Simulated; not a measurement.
# Atoms in K₂S₃

K₂S₃ in the orthorhombic space group Cmc2₁, a = 7.160 Å, b = 9.998 Å and c = 7.292 Å. The picture shows the structure after relaxing cell and atoms with PBEsol.

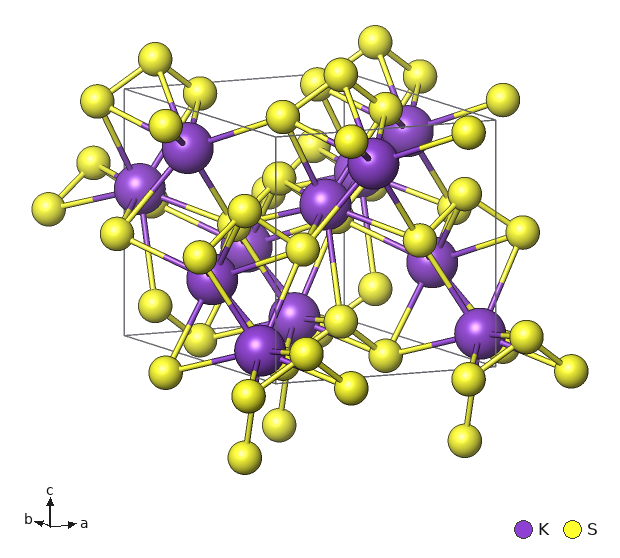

Thin lines mark the conventional cell. Atoms beyond the cell are drawn where they complete the neighbours of those inside.

Of the 8 K atoms in the cell, 4 have seven S neighbours, 3.16–3.28 Å away. The other 4 have eight S neighbours, 3.08–3.46 Å away. Taken together, the bonds run through the whole crystal in three dimensions.

The conventional cell holds 4 formula units in 522.0 Å³, which makes a density of 2.22 g/cm³. Whether K₂S₃ takes this structure at room conditions isn't tested here.

The run (cell relaxation, PBEsol, K2S3, 10 atoms, k-mesh 5×5×4, cutoff 420 eV) took 26 s on 4 threads of Arm Neoverse V2, shared host.
